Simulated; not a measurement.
**GeN2H (doublet): one geometry, many settings at a displaced geometry (v1)**

Aim: run GeN2H (doublet) at one geometry under a spread of methods and options, and see what each costs and gives.

Program: an electronic-structure code, Gaussian basis. Level of theory: the settings change from run to run. These are calculated values, not measurements.

17 further runs of the same task are left out: 9 that didn't finish, 8 set aside as unsound or not needed.

## 1. What is computed

The geometry is a PBE0/def2-TZVP stationary point (not a proven minimum) with its atoms shifted at random (size 0.040 Å). No spin-orbit coupling is included. The filled d shell of Ge may be among the frozen orbitals whatever the setting's name suggests; the logs give the count.

4 atoms, charge 0, spin multiplicity 2.

Atoms are counted from 1 here; the program's logs count them from 0.

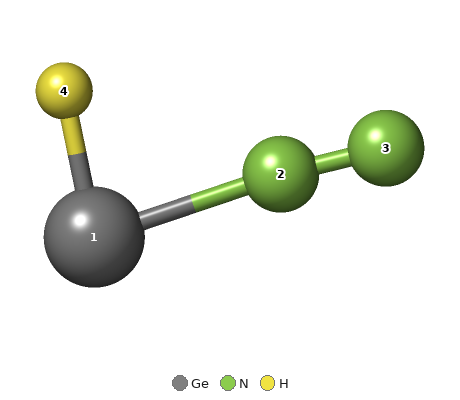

The geometry (germanium grey, nitrogen green, hydrogen yellow); atoms are numbered from 1 in the order of the file.

## 2. CCSD(T) on UHF/STO-3G

Contents of in.yaml:

```yaml
crystal:
  periodic: [false, false, false]
  atoms:
    - {symbol: Ge, position_ang: [-0.005827, -0.034941, 0.729389]}
    - {symbol: N, position_ang: [-0.006660, 0.055589, -1.342545]}
    - {symbol: N, position_ang: [0.041304, 0.015228, -2.483407]}
    - {symbol: H, position_ang: [-0.061473, 1.534026, 0.601392]}
basis:
  gaussian: {orbitals: STO-3G}
magnetization: {spin_polarized: true, initial_magnetization: 1}
correlation: {method: ccsd_t, electrons: outside_noble_gas}
```

Started as:

```bash
$ dft run in.yaml --threads 1 --pin off --events-out ev --progress --plain --max-ram 2393MiB
```

What it wrote, shortened:

```text
Functional definition: HF
  name "HF"
  cite "Fock, Z. Phys. 61, 126 (1930) doi:10.1007/BF01340294"
  parent pbe
[...]
326 factors; integrals over basis functions are off by at most 3.1e-5 eV
[...]
mean field -58769.42356330 eV, -2159.7364806052 hartree, gradient 2.7e-6 eV, S^2 1.007798; 3 other end points of the search recorded, 0 dependent functions left out
determinant -58769.42356330 eV, -2159.7364806052 hartree, with singles and doubles -58774.74016970 eV, -2159.9318622866 hartree
determinant -58767.48920255 eV, -2159.6653941589 hartree, with singles and doubles -58772.00161085 eV, -2159.8312221053 hartree
determinant -58766.22462162 eV, -2159.6189216670 hartree, with singles and doubles -58770.84245776 eV, -2159.7886240147 hartree
16 core orbitals not correlated, not the lowest: weight in the atoms' cores, before any rotation towards them, 0.834 or more for the frozen orbitals, at most 0.162 for the correlated occupied ones
reference -58769.42356330 eV, -2159.7364806052 hartree; 8, 7 occupied and 5, 6 virtual orbitals, 326 factors
second order -4.27165372 eV of doubles, -0.00000000 eV of singles
cycle   1  -5.31686693 eV  change   -2.6e-4 eV  update   2.7e-3
[...]
cycle   8  -5.31800379 eV  change   -3.8e-6 eV  update   7.2e-6
perturbative correction -0.07213524 eV, -0.0026509212 hartree
Total energy: -58774.81370233 eV, -2159.9345645611 hartree
```

Wall time 1.2 s (1 thread of Arm Neoverse V1, shared host).

From the report: ⟨S²⟩ of the determinant 1.008 (pure doublet: 0.75); correlation -5.3901 eV; T1 0.052; largest double amplitude 0.14.

## 3. CCSD(T) on ROHF/cc-pVDZ

in.yaml: that of step 2 with these lines changed.

```diff
@@ -8,4 +8,5 @@
 basis:
-  gaussian: {orbitals: STO-3G}
-magnetization: {spin_polarized: true, initial_magnetization: 1}
-correlation: {method: ccsd_t, electrons: outside_noble_gas}
+  gaussian: {orbitals: cc-pVDZ}
+magnetization: {spin_polarized: false, initial_magnetization: 1}
+correlation: {method: ccsd_t, electrons: valence}
+scf: {omitted_lower_state_checks: [cluster_reference]}
```

Same command.

What it wrote, shortened:

```text
Functional definition: HF
  name "HF"
  cite "Fock, Z. Phys. 61, 126 (1930) doi:10.1007/BF01340294"
  parent pbe
[...]
647 factors; integrals over basis functions are off by at most 1.1e-3 eV
[...]
mean field -59451.13965077 eV, -2184.7890847358 hartree, gradient 5.5e-6 eV, S^2 0.750000; 0 other end points of the search recorded, 0 dependent functions left out
11 core orbitals not correlated: weight in the atoms' cores, before any rotation towards them, 1.000 or more for the frozen orbitals, at most 0.000 for the correlated occupied ones
reference -59451.13965077 eV, -2184.7890847358 hartree; 13, 12 occupied and 36, 37 virtual orbitals, 647 factors
second order -11.37368428 eV of doubles, -0.05579157 eV of singles
cycle   1  -11.16148367 eV  change    2.7e-1 eV  update   1.1e-1
[...]
cycle  12  -11.80500663 eV  change    1.0e-5 eV  update   1.2e-5
perturbative correction -0.50493751 eV, -0.0185561111 hartree
Total energy: -59463.44959491 eV, -2185.2414668390 hartree
Checks for a lower state left out: cluster_reference
```

Wall time 7 s (1 thread of Arm Neoverse V1, shared host).

From the report: correlation -12.3099 eV; T1 0.016; largest double amplitude 0.08.

## 4. HF/6-31G*

Contents of in.yaml:

```yaml
crystal:
  periodic: [false, false, false]
  atoms:
    - {symbol: Ge, position_ang: [-0.005827, -0.034941, 0.729389]}
    - {symbol: N, position_ang: [-0.006660, 0.055589, -1.342545]}
    - {symbol: N, position_ang: [0.041304, 0.015228, -2.483407]}
    - {symbol: H, position_ang: [-0.061473, 1.534026, 0.601392]}
basis:
  gaussian: {orbitals: "6-31G*"}
magnetization: {spin_polarized: true, initial_magnetization: 1}
hamiltonian: {xc: hf}
scf: {lower_state_search: full}
output: {orbitals: {seedname: orbitals}}
```

The command is unchanged.

What it wrote:

```text
Functional definition: HF
  name "HF"
  cite "Fock, Z. Phys. 61, 126 (1930) doi:10.1007/BF01340294"
  parent pbe
  exchange = exact_x
  correlation = 0
618 factors; integrals over basis functions are off by at most 5.8e-4 eV
mean field evaluation 1: about -59442.6511 eV, gradient 9.7e0 eV
mean field evaluation 2: about -59442.6861 eV, gradient 9.7e0 eV
mean field evaluation 4: about -59443.7355 eV, gradient 3.3e0 eV
mean field evaluation 8: about -59443.9510 eV, gradient 5.3e-1 eV
mean field evaluation 16: about -59444.0033 eV, gradient 9.9e-2 eV
mean field evaluation 32: about -59442.8720 eV, gradient 5.9e0 eV
mean field evaluation 64: about -59442.6520 eV, gradient 9.7e0 eV
mean field evaluation 96: about -59442.2960 eV, gradient 2.7e0 eV
mean field evaluation 128: about -59441.4591 eV, gradient 1.3e0 eV
mean field -59444.00407420 eV, -2184.5268571338 hartree, gradient 2.7e-5 eV, S^2 0.950513; 4 other end points of the search recorded, 0 dependent functions left out
reference -59444.00407420 eV, -2184.5268571338 hartree; 24, 23 occupied and 43, 44 virtual orbitals, 618 factors
Total energy: -59444.00407420 eV, -2184.5268571338 hartree
```

It took 3.9 s on 1 thread of Arm Neoverse V1, shared host.

From the report: ⟨S²⟩ of the determinant 0.951 (pure doublet: 0.75).

## 5. BCCD(T) on UHF/STO-3G

in.yaml: that of step 4 with these lines changed.

```diff
@@ -8,6 +8,6 @@
 basis:
-  gaussian: {orbitals: "6-31G*"}
+  gaussian: {orbitals: STO-3G}
 magnetization: {spin_polarized: true, initial_magnetization: 1}
-hamiltonian: {xc: hf}
-scf: {lower_state_search: full}
-output: {orbitals: {seedname: orbitals}}
+correlation: {method: bccd_t, electrons: all}
+accuracy: high
+output: {forces: true}
```

The command is unchanged.

What it wrote, shortened:

```text
Functional definition: HF
  name "HF"
  cite "Fock, Z. Phys. 61, 126 (1930) doi:10.1007/BF01340294"
  parent pbe
[...]
426 factors; integrals over basis functions are off by at most 1.3e-8 eV
[...]
mean field -58769.42375085 eV, -2159.7364874975 hartree, gradient 2.3e-8 eV, S^2 1.007799; 3 other end points of the search recorded, 0 dependent functions left out
determinant -58769.42375085 eV, -2159.7364874975 hartree, with singles and doubles -58774.80719738 eV, -2159.9343255085 hartree
determinant -58767.48936135 eV, -2159.6653999945 hartree, with singles and doubles -58772.05215564 eV, -2159.8330795921 hartree
determinant -58766.22478388 eV, -2159.6189276299 hartree, with singles and doubles -58770.90940702 eV, -2159.7910843549 hartree
reference -58769.42375085 eV, -2159.7364874975 hartree; 24, 23 occupied and 5, 6 virtual orbitals, 426 factors
second order -4.33764101 eV of doubles, -0.00000000 eV of singles
cycle   1  -5.36573774 eV  change    1.8e-2 eV  update   3.2e-2
[...]
cycle  28  -5.36020222 eV  change   -3.0e-9 eV  update   3.9e-9
perturbative correction -0.09670651 eV, -0.0035538987 hartree
[...]
Total energy: -58774.88065958 eV, -2159.9370251945 hartree
Atom 0 at    -0.005827    -0.034941     0.729389 Å, force    -0.051428     1.235623    -0.750064 eV/Å
Atom 1 at    -0.006660     0.055589    -1.342545 Å, force    -0.299752     0.401717     8.479184 eV/Å
Atom 2 at     0.041304     0.015228    -2.483407 Å, force     0.310550    -0.375427    -7.831505 eV/Å
Atom 3 at    -0.061473     1.534026     0.601392 Å, force     0.040631    -1.261913     0.102385 eV/Å
Dipole moment:    -0.002917     0.046979    -0.302640 e Å
```

Run time: 18 s. Hardware: 1 thread of Arm Neoverse V1, shared host.

From the report: ⟨S²⟩ of the determinant 1.008 (pure doublet: 0.75); correlation -5.4569 eV; largest double amplitude 0.13.

## 6. The runs in one table

| level | correlated | functions | energy (eV) | time |
| --- | --- | --- | --- | --- |
| CCSD(T) on UHF/STO-3G | outside noble gas | 29 | -58774.8137 | 1.2 s |
| CCSD(T) on ROHF/cc-pVDZ | valence | 60 | -59463.4496 | 7 s |
| HF/6-31G* |  | 67 | -59444.0041 | 3.9 s |
| BCCD(T) on UHF/STO-3G | all | 29 | -58774.8807 | 18 s |

## 7. What came out

| quantity | value |
| --- | --- |
| runs | 4 |
| quickest | CCSD(T) on UHF/STO-3G, 1.2 s |
| slowest | BCCD(T) on UHF/STO-3G, 18 s |

In words: Total energies in different bases, with other cores or another treatment of relativity can't be set against each other. BCCD(T) on UHF/STO-3G took 15 times as long as CCSD(T) on UHF/STO-3G; the jobs differ in more than the method.
